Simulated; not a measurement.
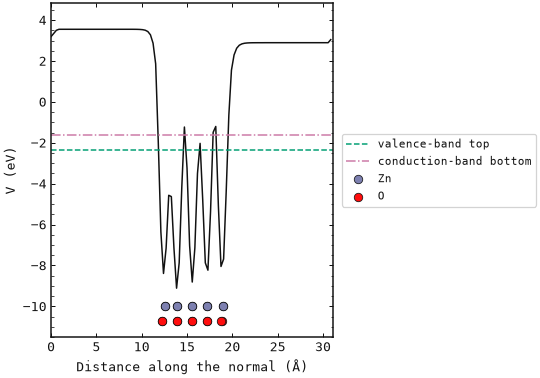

Plane-averaged electrostatic potential energy of an electron across the slab; circles at the bottom mark the heights of the atoms.

The material is ZnO (slab), 20 atoms in the cell.

DFT PBE, scalar-relativistic, plane waves, PAW, no spin polarisation, 7×6×1 k mesh.

Q: What are the ionisation potential and the electron affinity of the slab?

A: From the vacuum level at the right face the ionisation potential is 5.24 eV and the electron affinity 4.50 eV; at the left face they are 5.90 and 5.16 eV. The slab's gap, their difference before rounding, is 0.74 eV.

Q: How thick are slab and vacuum?

A: The outermost atoms are 6.7 Å apart, which leaves 24.5 Å of vacuum in a cell 31.1 Å high.

Q: Do the two faces differ, and what does that say about the slab's dipole?

A: The vacuum level is 0.66 eV higher at the left than at the right, so the slab carries a dipole along its normal; the ramp in the vacuum, at or near the edge of the plot, is the dipole correction that keeps each side flat.

The atoms aren't at rest in this cell (largest force 2.9 eV/Å), so the relaxed material can differ.

Cost: the PBE single point behind this (20 atoms in its input) took 46 s (wall time) on 8 threads of Intel Xeon Platinum 8488C (Sapphire Rapids), with a peak memory of 4.4 GiB. Command: `dft run input.yaml --threads 8 --pin off --max-ram 20480MiB --backend cpu --events-out ev --progress --plain --runs-dir out`. The host was shared with other jobs. The program was a development build.
